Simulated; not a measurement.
# Structure of Ga₂Se₃

Ga₂Se₃, monoclinic, space group Cc (No. 9); a = 6.649 Å, b = 11.653 Å, c = 6.636 Å and β = 108.8°. Cell and atoms were relaxed with PBEsol.

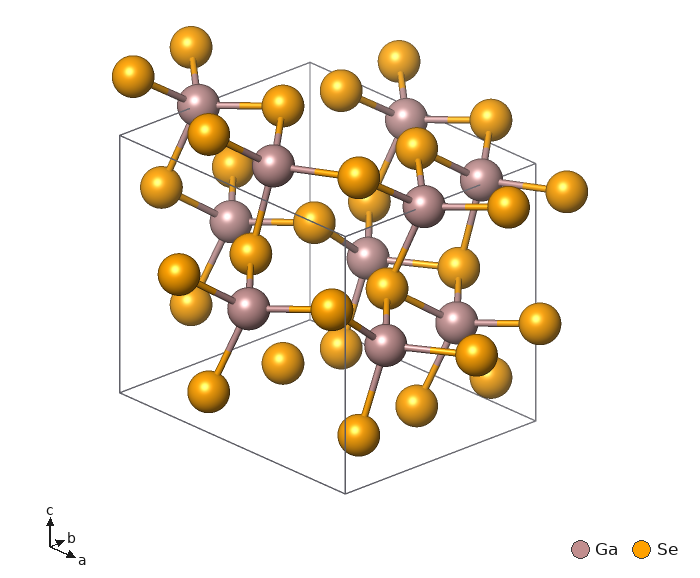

Thin lines mark the conventional cell. Atoms beyond the cell are drawn where they complete the neighbours of those inside.

Around each Ga lie four Se, at the corners of a tetrahedron, 2.34–2.46 Å away. The GaSe₄ tetrahedra share corners with one another. Taken together, the bonds run through the whole crystal in three dimensions.

The conventional cell holds 4 formula units in 486.7 Å³, which makes a density of 5.14 g/cm³. The run says nothing on whether this crystal structure is the stable one.

Run time: 1.9 min on 4 threads of Arm Neoverse V1, shared host (cell relaxation, PBEsol, Ga2Se3, 10 atoms, k-mesh 5×5×4, cutoff 420 eV).
